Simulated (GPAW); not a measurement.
Consider KBiO3 (Pm-3m).

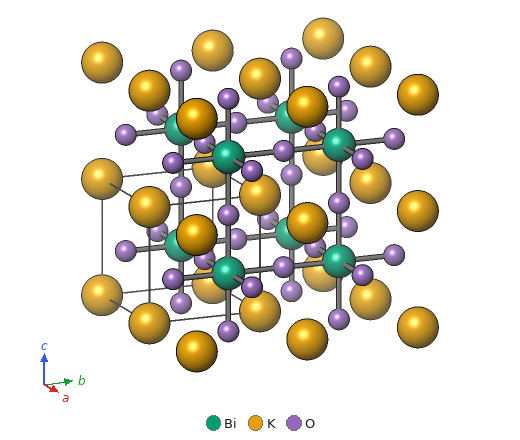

The structure (bismuth teal, potassium orange, oxygen purple). 2×2×2 cells are drawn. Some periodic images of atoms are drawn too.

```cif
data_structure
_symmetry_space_group_name_H-M 'P 1'
_symmetry_Int_Tables_number 1
_cell_length_a 4.2842
_cell_length_b 4.2842
_cell_length_c 4.2842
_cell_angle_alpha 90.000
_cell_angle_beta 90.000
_cell_angle_gamma 90.000
_cell_volume 78.63
loop_
_atom_site_label
_atom_site_type_symbol
_atom_site_fract_x
_atom_site_fract_y
_atom_site_fract_z
_atom_site_occupancy
Bi1 Bi 0.50000 0.50000 0.50000 1
K2 K 0.00000 0.00000 0.00000 1
O3 O 0.00000 0.50000 0.50000 1
O4 O 0.50000 0.00000 0.50000 1
O5 O 0.50000 0.50000 0.00000 1
```

Absorber: atom 3, with 2 Bi at 2.14 Å (linear, site symmetry 4/mmm). Method: GPAW, LDA, excited-electron core hole (neutral cell), 20-atom cell with 7.4 Å between holes, 5×5×5 k points, dipole transitions, Gaussian full width 0.9 eV up to 4 eV, rising linearly to 3.5 eV at 25 eV, without spin-orbit coupling.

Q: What does the O K edge look like?

Main maxima up to 24 eV above the zero (height): 1.0 eV (1.27), 6.5 eV (2.69), 8.3 eV (2.53) and 18.9 eV (1.06). A K edge sees empty p states on the absorber. The total-energy difference is 531.43 eV. One term is added: -8.83 eV, since the hole is spin-paired here and a spin-polarised one costs that much less in the free atom (computed apart). The photon energy is then 522.60 eV. The functional leaves an error in such absolute values: in the free atom LDA prices this hole 4.1 eV below PBE (computed apart), and PBE is itself good to a few eV.

The O K spectrum (energy from the lowest empty level; intensity scaled to a mean of 1 over the first 20 eV):

```tsv
E (eV)	intensity
-2.0	0.00
-0.5	0.07
1.0	1.27
2.5	0.31
4.0	0.04
5.5	1.13
7.0	2.45
8.5	2.48
10.0	1.22
11.5	0.89
13.0	0.61
14.5	0.27
16.0	0.54
17.5	0.92
19.0	1.06
20.5	0.82
22.0	0.63
23.5	0.72
25.0	0.94
26.5	1.28
28.0	1.50
29.5	1.51
31.0	1.32
```

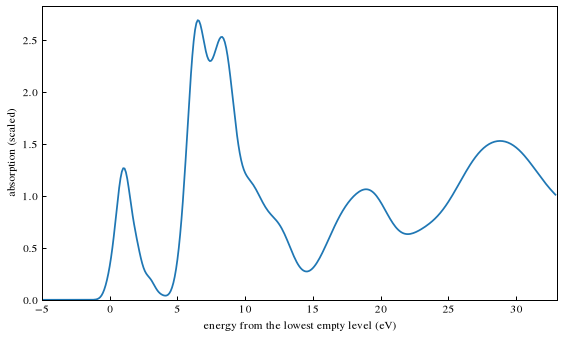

The O K edge.

The unit cell's mesh shows no gap over 0.35 eV. That is right for a metallic compound; for a small-gap or correlated insulator it would be the fault of the functional or of the assumed magnetic order, and the hole would be screened too well. The structure is a computed Materials Project entry and may be a hypothetical form.

Measured cost of the runs behind these results (GPAW, LDA, KBiO3, cutoff 500 eV), all on 4 MPI ranks of Arm Neoverse V2, shared host:

| run | atoms | k-mesh | spectrum's k-mesh | empty bands | core hole | wall time |
| --- | --- | --- | --- | --- | --- | --- |
| SCF | 5 | 6×6×6 | – | – | – | 12 s |
| core-level spectrum | 20 | 4×4×4 | 5×5×5 | 189 | XCH | 12 min |

[Banner, clock and machine lines of the logs are left out without a mark of their own.]

[Logs are printed without paths, hosts, clocks, repeated set-up lines and the standing remarks that a program may print on its own settings, such as how far it seeks lower states.]

[Hosts, paths, dates, database ids (printed as entryN), source tags and the programs' standing remarks are cut or masked in the printed files.]

[Lists of maxima count a maximum above −3 eV only where it reaches 4 % of the highest in the window and stands out from its surroundings by 2 % of it (1.5 % where it reaches 55 %); shoulders and weaker maxima are passed over, and of the rest the first, up to two pre-edge ones and the few strongest are named.]
